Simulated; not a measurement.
# Li_La (−1) in a 64-atom cell of LiLaO2 (P2_1/c), part 2 of 2

How does the lattice of LiLaO2 (P2_1/c) respond to Li_La at charge −1, and which states lie at the filling edge? The model is a cell of 64 host atoms with 1 La taken out and 1 Li put in.

Plane-wave PAW DFT, PBEsol; relaxation and single points of a defect supercell at fixed charge in a uniform background.

So far: Set-up; Relaxing the atoms, PBEsol.

### 2. Relaxing the atoms, PBEsol (continued)

Level of this step: plane-wave PAW DFT, PBEsol; relaxation of all atoms of a defect supercell at fixed charge in a uniform background.

Step by step:

| step | energy less that of the first step (eV) | largest force component (eV/Å) |
| --- | --- | --- |
| 1 | 0.0000 | 1.4033 |
| 2 | -0.4299 | 1.8300 |
| 3 | -1.2695 | 0.3325 |
| 4 | -1.4197 | 0.2837 |
| 5 | -1.5470 | 0.1496 |
| 6 | -1.6031 | 0.1116 |
| 7 | -1.6420 | 0.1460 |
| 8 | -1.6625 | 0.1229 |
| 9 | -1.6787 | 0.1438 |
| 10 | -1.6863 | 0.0642 |
| 11 | -1.6884 | 0.0188 |
| 12 | -1.6884 | 0.0188 |

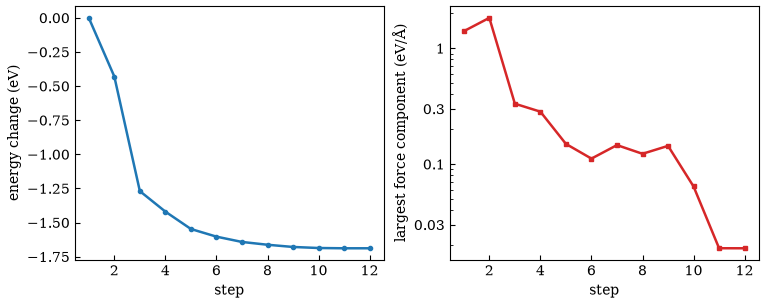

Energy and largest force along the relaxation.

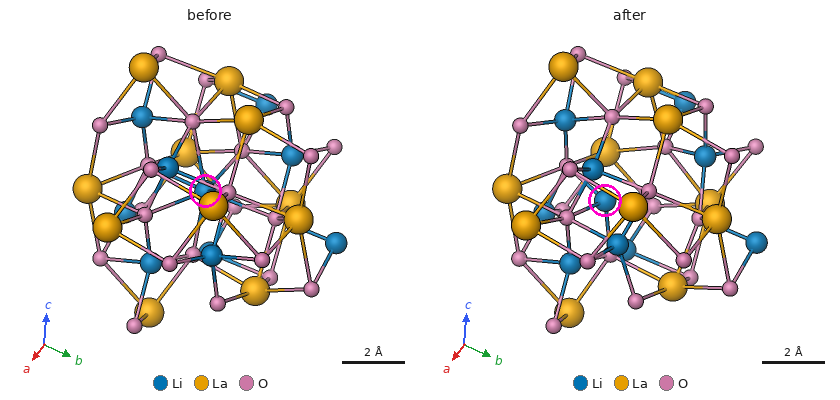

Before and after: the atoms that start within 5 Å of the centre. Li17, which moves most, is ringed if it is among them.

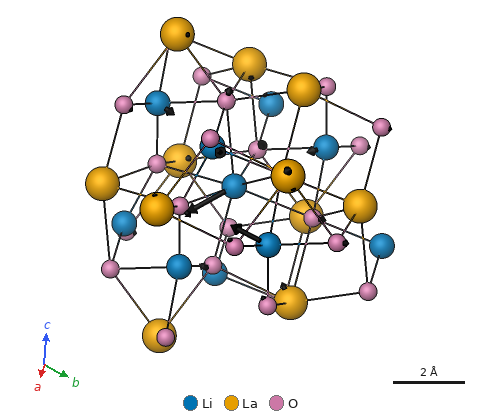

Displacements in the relaxation from the typed sites near the centre, exaggerated, the mean shift taken out; the longest in the cell stands for 0.80 Å.

The atoms that moved most (Å, from the sites as typed, ahead of the random displacement, the mean shift of all atoms taken out):

| atom | dx | dy | dz | length |
| --- | --- | --- | --- | --- |
| Li17 | -0.649 | -0.339 | -0.330 | 0.803 |
| Li12 | -0.080 | -0.102 | -0.667 | 0.679 |
| Li7 | 0.141 | -0.272 | 0.052 | 0.311 |
| O34 | 0.193 | -0.112 | -0.065 | 0.232 |
| Li2 | -0.202 | 0.056 | -0.063 | 0.219 |
| Li9 | 0.016 | 0.004 | 0.217 | 0.217 |
| O40 | 0.040 | 0.150 | 0.095 | 0.182 |
| O41 | 0.075 | 0.152 | -0.016 | 0.170 |

The largest force component ends at 0.0188 eV/Å, within the tolerance of 0.02 eV/Å. The energy fell by 1.69 eV, counted from the randomly displaced start.

Neighbours of Li17 at the end:

| atom | distance (Å) |
| --- | --- |
| O49 | 1.934 |
| O61 | 1.952 |
| O57 | 2.199 |
| Li1 | 2.410 |
| Li7 | 2.731 |
| Li15 | 2.820 |
| Li9 | 2.926 |
| Li12 | 3.015 |
| O34 | 3.028 |

### 3. Levels and charges at this geometry

The relaxed structure is kept and the sampling changed to a 2×2×2 shifted mesh. This run also reports how far each state near the gap is spread, and the spin density at the nuclei.

The sampling is now a 2×2×2 shifted mesh.

Contents of qm1_M1.point/input.yaml:

```yaml
crystal:
  checkpoint: "../qm1_M1.relax.run"
  host: checkpoint
total_charge: -1
basis:
  ecutwfc: 420
  xc_grid: 2
hamiltonian:
  xc: pbesol
kpoints:
  mp_grid: { grid: [2, 2, 2], shift: [0.5, 0.5, 0.5] }
magnetization:
  spin_polarized: true
  initial_magnetization: 1
  spin_locking: { lock_magnetization: hard }
scf:
  occupations: { method: fermi_dirac, width: 0.01 }
  max_iter: 100
output:
  forces: true
  eigenvalues: true
  charged_corrections:
    epsilon: [4.5, 4.58, 4.51]
    static_epsilon: [[20.94, 0.0, 1.74], [0.0, 19.87, 0.0], [1.74, 0.0, 23.55]]
    defect_position: [0.313469, 0.497877, 0.614032]
  eigenstates: { localisation: true }
  populations: true
  efg: {}
  band_densities: [{ bands: [v1, v1] }, { bands: [c1, c1] }]
  write_density: true
  write_potential: true
  volumetric_format: npy
  elf: true
checkpoint:
  read: "../qm1_M1.relax.run"
  write: "../qm1_M1.point.run"
  compress: false
  write_wavefunctions: false
  write_every: 100000
```

Started as:

```bash
> dft run input.yaml --threads 4 --pin off --max-ram 7536MiB --backend cpu --events-out ev --progress --plain --runs-dir out
```

Numbers of over 12 decimals in the logs are rounded to 6 here.

What it wrote:

```text
[...]
crystal.checkpoint: the structure is that of <dir>, a `relax` run, at its step 12: its result, under pbesol at a charge of -1 e; 64 atoms read, 0 with a starting moment; crystal.structure_sha256 for this input is
La: projections on atomic orbitals take those of the free atom [Kr 4d10] 4f0 5s2 5p6 5d1 6s2, of charge +0.00 (hamiltonian.pseudopotentials.projection_atoms); the dataset's partial waves leave at most 1.9e-5 of an orbital's norm unspanned inside its sphere
La: output.efg is read without spin–orbit coupling, which moves field gradients at and beside such atoms by some per cent and up to a factor of two; PAW files take it under magnetization.noncollinear and magnetization.spin_orbit
[...]
Crystal: 64 atoms, lattice volume = 819.245 Å³
Basis set: ecut = 420 eV, 16015 PW (Γ), exchange–correlation on 150×128×150 points (8 copies of the dense FFT grid, shifted against one another)
Bands: 269, of which v1, the nominal top of the filled ones, is band 205 counted from 1 (204 counted from 0)
Symmetry: 1 space group operations
[...]
k-points: 4 of 8 (time reversal used)
[...]
Starting moments: Σ|m| = 1 μB on 64 of 64 sites; this step starts from the density that it was given
[...]
SCF iter   1: F=—  HF=-113902.715962 eV  |F-HF|=—  |Δ(HF+E_count)|=         —  Δρ=1.87e-3 (↑8.75e-5 ↓1.87e-3)  dr2=3.34e-2  dr2_m=6.69e-3  M=1.000 μB ∫|m|=1.133 μB  β_m=0.30  ethr=8.33e-6  ⟨swp⟩=11.2  Hψ=15026  notcnv=0
[...]
spin=Collinear: Kerker preconditioning applied to the charge; magnetization (m = ρ↑ − ρ↓) channel mixes plain (no charge-response kernel on spin).
SCF iter   2: F=—  HF=-113902.714161 eV  |F-HF|=—  |Δ(HF+E_count)|=   1.80e-3  Δρ=9.90e-4 (↑3.08e-4 ↓9.90e-4)  dr2=7.62e-3  dr2_m=2.36e-3  M=1.000 μB ∫|m|=1.131 μB  β_m=0.40  ethr=8.15e-6  ⟨swp⟩=3.0  Hψ=2579  notcnv=0
[...]
SCF iter  17: F=-113902.713337 eV  HF=-113902.713337 eV  |F-HF|=2.59e-9  |Δ(HF+E_count)|=  8.00e-10  Δρ=3.86e-7 (↑1.79e-7 ↓3.86e-7)  dr2=3.34e-9  dr2_m=2.42e-10  M=1.000 μB ∫|m|=1.132 μB  ethr=2.21e-12  ⟨swp⟩=6.0  Hψ=9460  notcnv=0
SCF 1 converged in 17 iterations: F = -113902.713337 eV  dr2 = 3.34e-9
[...]
SCF converged after 17 iterations
Stability checked in part: among states of this total moment the steps that led to this state did not find it unstable. No probe was made; neither looks for a lower state of another moment (fixed_total_moment; see scf.lower_state_search)
Magnetization: 1.0000 μB (205.0000 up, 204.0000 down)
Absolute magnetization: 1.1341 μB (∫|ρ↑−ρ↓|, with the PAW one-centre terms)
[...]
Per-site moments (μB) at R_I (Å): [(-0.000119268, 0.767212), (-0.000195528, 0.796682), (-0.00018989, 0.782651), [... 61 left out ...]
Free energy (F): -113902.713337 eV
[...]
Internal energy: -113902.707353 eV  (E = F + TS)
E sigma→0 (E₀):  -113902.710345 eV
Entropy (-TS):   -0.005985 eV (-0.094 meV/atom)
Fermi energy:    8.084832 (↑ 10.085943, ↓ 8.055489) eV
[...]
--- Forces (eV/Å), atoms counted from 1 ---
  atom   1  Li     0.00924131     0.00611556    -0.00288201
  atom   2  Li     0.01447047    -0.00711332    -0.02119949
  [... 4 atoms left out ...]
  atom   7  Li    -0.01307154    -0.00105747    -0.00448029
  [... 4 atoms left out ...]
  atom  12  Li    -0.02040018     0.00215758    -0.00140520
  [... 4 atoms left out ...]
  atom  17  Li    -0.01792878     0.00512110    -0.00660075
  [... 16 atoms left out ...]
  atom  34  O     -0.02941675     0.02358697     0.02371944
  [... 5 atoms left out ...]
  atom  40  O     -0.01501794    -0.04510993     0.00209028
  atom  41  O     -0.01960611    -0.00310807     0.00670430
  [... 4 atoms left out ...]
  atom  46  O      0.01646780     0.06766169     0.02341931
  [... 2 atoms left out ...]
  atom  49  O     -0.00030035     0.01520627     0.01345141
  [... 7 atoms left out ...]
  atom  57  O      0.00589446    -0.00137097    -0.01617873
  [... 3 atoms left out ...]
  atom  61  O      0.01259913     0.00254132    -0.01031243
  [... 3 atoms left out ...]
  max |Σ_I F_I| component: 1.23e-5 eV/Å
--- PAW observables at the nuclei: V_zz in 10²¹ V/m², potentials from the cell's mean, atoms counted from 1 ---
  [... 12 lines on atoms farther from the defect left out ...]
  atom   7  Li V_zz =    -0.107444   η = 0.4788   by run symmetry: allowed
            electrostatic potential = -173.690669 V   contact ρ = 93.055529 e/Å³   contact ρ_s (e/Å³): all electrons -0.001745, valence -0.001716
  [... 8 lines on atoms farther from the defect left out ...]
  atom  12  Li V_zz =    -0.163848   η = 0.5050   by run symmetry: allowed
[...]
atom  17  Li V_zz =    -0.236239   η = 0.7626   by run symmetry: allowed
[...]
atom  34  O  V_zz =    -1.376642   η = 0.2961   by run symmetry: allowed
[...]
atom  40  O  V_zz =    +1.184265   η = 0.2658   by run symmetry: allowed
[...]
atom  41  O  V_zz =    -0.813381   η = 0.5207   by run symmetry: allowed
[...]
atom  46  O  V_zz =    -0.863335   η = 0.8883   by run symmetry: allowed
[...]
atom  49  O  V_zz =    +1.844612   η = 0.7359   by run symmetry: allowed
[...]
atom  57  O  V_zz =    -1.308969   η = 0.5068   by run symmetry: allowed
[...]
atom  61  O  V_zz =    -1.275436   η = 0.6973   by run symmetry: allowed
[...]
--- Charged-cell corrections in eV (Makov–Payne, q = -1.000 e, ε = [4.500, 4.580, 4.510] of the electrons, [[20.940, 0.000, 1.740], [0.000, 19.870, 0.000], [1.740, 0.000, 23.550]] with the ions) ---
[...]
F Makov-Payne    = n/a  (the rows are of the electrons' constant alone; dft place-levels tells what screens the charge)
[...]
--- Band table (eV; the first three rows and the last of 8) ---
[...]
[... further k-points left out ...]
--- Löwdin populations: 64 sites ---
  site symbol       q [e]    m [muB]
     0     Li      2.2657    -0.0005
     1     Li      2.2531    -0.0009
  [... 4 atoms left out ...]
     6     Li      2.2619    -0.0006
  [... 4 atoms left out ...]
    11     Li      2.2640    -0.0005
  [... 4 atoms left out ...]
    16     Li      2.2366    -0.0007
  [... 16 atoms left out ...]
    33      O      6.7072     0.0673
  [... 5 atoms left out ...]
    39      O      6.6850     0.0308
    40      O      6.6822     0.0511
  [... 4 atoms left out ...]
    45      O      6.7045     0.0544
  [... 2 atoms left out ...]
    48      O      6.8580     0.0120
  [... 7 atoms left out ...]
    56      O      6.9119     0.0084
  [... 3 atoms left out ...]
    60      O      6.8561     0.0433
  [... 3 atoms left out ...]
  spilling = 0.004745 (of n_electrons = 409.000000)
--- Band densities, each state counted as filled ---
  window                                       electrons  max residual (eV)  cut levels
  bands: [v1, v1]                    1.000000 + 1.000000             6.6e-5           0
  bands: [c1, c1]                    1.000000 + 1.000000             1.3e-4           0
```

The job ended after 3.7 min (4 threads of Arm Neoverse V2, shared host; peak memory 4.7 GiB; 14 min of CPU time).

Reading the cycles: dr2 is the Hartree energy of the density residual (eV), the measure of convergence; HF is the Harris–Foulkes estimate of the energy, which meets the free energy F at convergence.

Under PBEsol at a 2×2×2 shifted mesh the largest force component on this structure is 0.07 eV/Å.

From eigenstates.tsv, first k-point; energies on the run's zero. The participation number counts the atoms that a state is spread over, of 64; bands count from 0.

| spin | band | energy (eV) | occupation | participation | largest share on | share |
| --- | --- | --- | --- | --- | --- | --- |
| down | 198 | 7.823 | 1.00 | 30.4 | O49 | 0.08 |
| down | 199 | 7.856 | 1.00 | 33.2 | O39 | 0.07 |
| down | 200 | 7.878 | 1.00 | 33.9 | O48 | 0.06 |
| down | 201 | 7.930 | 1.00 | 23.6 | O46 | 0.11 |
| down | 202 | 7.960 | 1.00 | 24.0 | O46 | 0.10 |
| down | 203 | 8.038 | 0.85 | 33.1 | O46 | 0.06 |
| down | 204 | 8.090 | 0.03 | 30.3 | O62 | 0.07 |
| down | 205 | 12.195 | 0.00 | 37.2 | La21 | 0.05 |
| down | 206 | 12.241 | 0.00 | 32.2 | La25 | 0.06 |
| down | 207 | 12.278 | 0.00 | 32.6 | La23 | 0.08 |
| down | 208 | 12.351 | 0.00 | 34.5 | La18 | 0.07 |
| up | 199 | 7.807 | 1.00 | 32.9 | O39 | 0.06 |
| up | 200 | 7.827 | 1.00 | 34.5 | O48 | 0.06 |
| up | 201 | 7.871 | 1.00 | 23.9 | O46 | 0.12 |
| up | 202 | 7.901 | 1.00 | 26.0 | O46 | 0.08 |
| up | 203 | 7.971 | 1.00 | 34.9 | O46 | 0.05 |
| up | 204 | 8.006 | 1.00 | 34.3 | O34 | 0.05 |
| up | 205 | 12.194 | 0.00 | 37.2 | La21 | 0.05 |
| up | 206 | 12.239 | 0.00 | 32.3 | La20 | 0.06 |
| up | 207 | 12.276 | 0.00 | 32.6 | La23 | 0.08 |
| up | 208 | 12.349 | 0.00 | 34.5 | La18 | 0.07 |
| up | 209 | 12.391 | 0.00 | 34.3 | La21 | 0.06 |

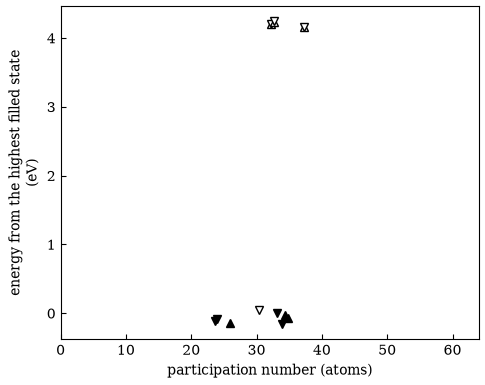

States next to the filling edge at the first k-point: energy against spread. Filled marks are occupied, open marks empty; triangles up and down are the spins.

Löwdin populations of the atoms near the centre, and their excess over far atoms of the same element, which can also hold differences between inequivalent host sites (the log counts sites from 0):

| atom | distance from the centre (Å) | electrons | excess |
| --- | --- | --- | --- |
| Li17 | 0.81 | 2.237 | -0.025 |
| O49 | 2.44 | 6.858 | 0.169 |
| Li7 | 2.45 | 2.262 | 0.001 |
| O61 | 2.46 | 6.856 | 0.167 |
| O57 | 2.47 | 6.912 | 0.223 |
| O46 | 2.61 | 6.704 | 0.016 |
| O41 | 2.70 | 6.682 | -0.007 |
| O40 | 2.71 | 6.685 | -0.004 |

The largest moments in the atoms' spheres: O44 0.06, O34 0.06, O62 0.05, O37 0.05, O46 0.05, O41 0.04 μB.

Contact couplings A = (2/3) μ0 ge μB gN μN ρs / (2S h), for each element's most abundant magnetic isotope:

| atom | isotope | distance from the centre (Å) | contact spin density (e/Å³) | A (MHz) |
| --- | --- | --- | --- | --- |
| La22 | 139La | 3.82 | -0.0904 | -8.5 |
| La21 | 139La | 4.79 | -0.0841 | -7.9 |
| La26 | 139La | 3.65 | -0.0810 | -7.6 |
| La27 | 139La | 3.86 | -0.0702 | -6.6 |
| La29 | 139La | 4.91 | -0.0697 | -6.6 |
| La20 | 139La | 5.80 | -0.0679 | -6.4 |
| La18 | 139La | 5.81 | -0.0674 | -6.4 |
| La30 | 139La | 3.52 | -0.0648 | -6.1 |
| La31 | 139La | 3.59 | -0.0566 | -5.3 |
| La25 | 139La | 3.81 | -0.0503 | -4.7 |

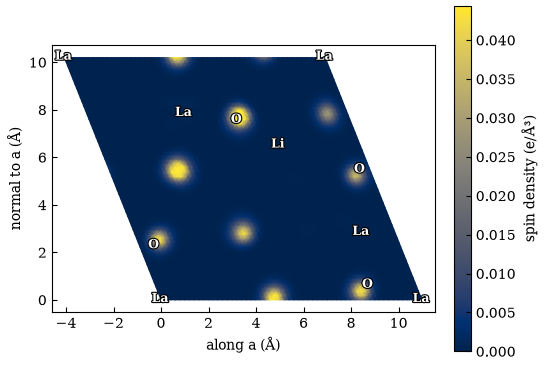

Spin density in the ac plane at fractional y = 0.498, through the centre, with atoms of Li and La and O within 0.45 Å of it.

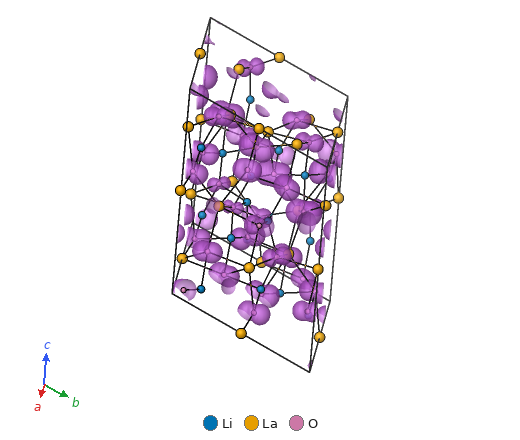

Surface of spin density = 0.0056 e/Å³, which holds about 70 % of the integral of its size. Bonds to atoms that aren't drawn are left out.

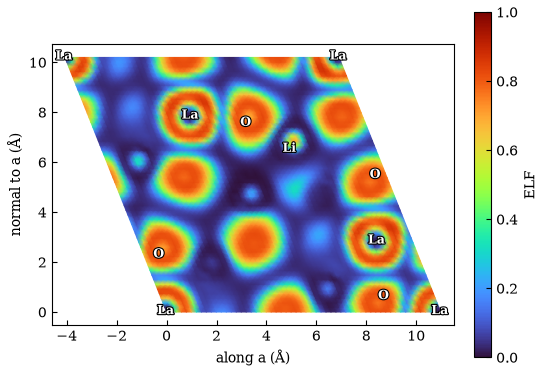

ELF in the ac plane at fractional y = 0.498, through the centre, with atoms of Li and La and O within 0.45 Å of it. It is the smooth field of the valence electrons, not physical close to the nuclei.

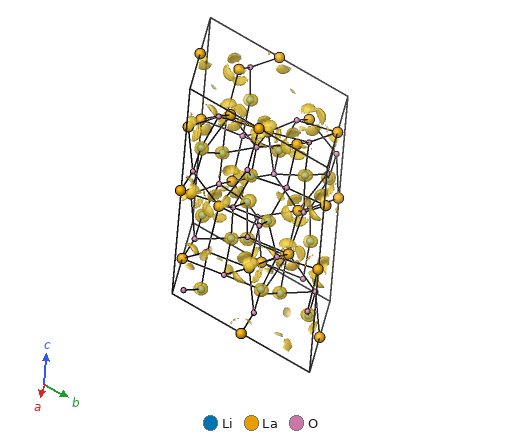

Surface of ELF = 0.85. Bonds to atoms that aren't drawn are left out.

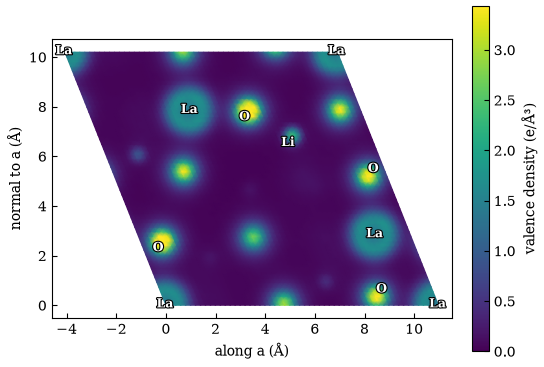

Valence density in the ac plane at fractional y = 0.498, through the centre, with atoms of Li and La and O within 0.45 Å of it. It is the smooth field of the valence electrons, not physical close to the nuclei.

From the caveats of place-levels on the PBEsol run of this state at a 2×2×2 shifted mesh, each cut to its opening words:

- charge −1 (1 μB): it parts from the run at its places by a charge that spreads by about 3.5 Å along one vector (1.3 Å or more is wide), by its potential at epsilon [4.5, 4.58, [...]
- charge −1 (1 μB): its displacements don't fall off away from the defect: farther atoms stand 0.04 Å off the host's places
- charge −1 (1 μB): its moments are held at its close (magnetization.spin_locking), by a field of 0.029 eV a Bohr magneton, and its energy and levels are of the state that this [...]

### 4. Summary of results

* charge: −1
* total moment: 1.00 μB, locked in the input
* energy gained in the first finished relaxation of this state as set up: 1.69 eV, from the randomly displaced start
* largest displacement from the ideal sites: 0.80 Å
* neighbours of Li17: O 1.93, O 1.95, O 2.20, Li 2.41, Li 2.73, Li 2.82 Å
* move of Li17 off its site: 0.80 Å
* states at the filling edge: filled in part
* largest moment in an atom's sphere: 0.06 μB on O44; 1 other comes within a tenth of that

**Reading.** At charge −1 the cell relaxes by 1.69 eV from its start (a figure that depends in part on that start) in its first finished relaxation; after the last one (PBEsol) atoms stand up to 0.80 Å from the ideal sites. place-levels (PBEsol) holds charge −1 at 1 μB, and puts (0/−1) at 0.00 eV (with band filling) and (−1/−2) at 0.13 eV above the valence top, with a gap of 3.74 eV. The energy fell by 1.688 eV from the randomly displaced start; against the sites as typed, Li17 ends farthest off, by 0.80 Å, once the mean shift is taken out. Li17 ends 0.81 Å from where it was put, so the defect's name tells the start alone. Against a neutral run at the same places, place-levels reads the difference in charge as wide (3.53 Å where it is widest against the cell, wide from 1.27 Å); the carrier so read can be that of either run. Under PBEsol at a 2×2×2 shifted mesh, some levels at the filling edge are filled in part, under a smearing of 0.01 eV. Under PBEsol the spin or a carrier reads as spread out; as far as it is, those hyperfine couplings shrink as the cell grows and aren't those of a centre alone. Keep in mind: PBEsol makes the gap too small and tends to spread out bound carriers; spin–orbit coupling, which can matter with heavy atoms, is left out.

[Logs are printed without paths, hosts, clocks, repeated set-up lines and the standing remarks that a program may print on its own settings, such as how far it seeks lower states.]

[Hosts, paths, dates, database ids (printed as entryN), source tags and the programs' standing remarks are cut or masked in the printed files.]

[A defect's name tells the site on which it was built; relaxed atoms can leave that site.]

[For some hosts the program warned that the k-mesh of the response run may be too coarse for force constants and the static dielectric constant; such warnings are not shown here.]
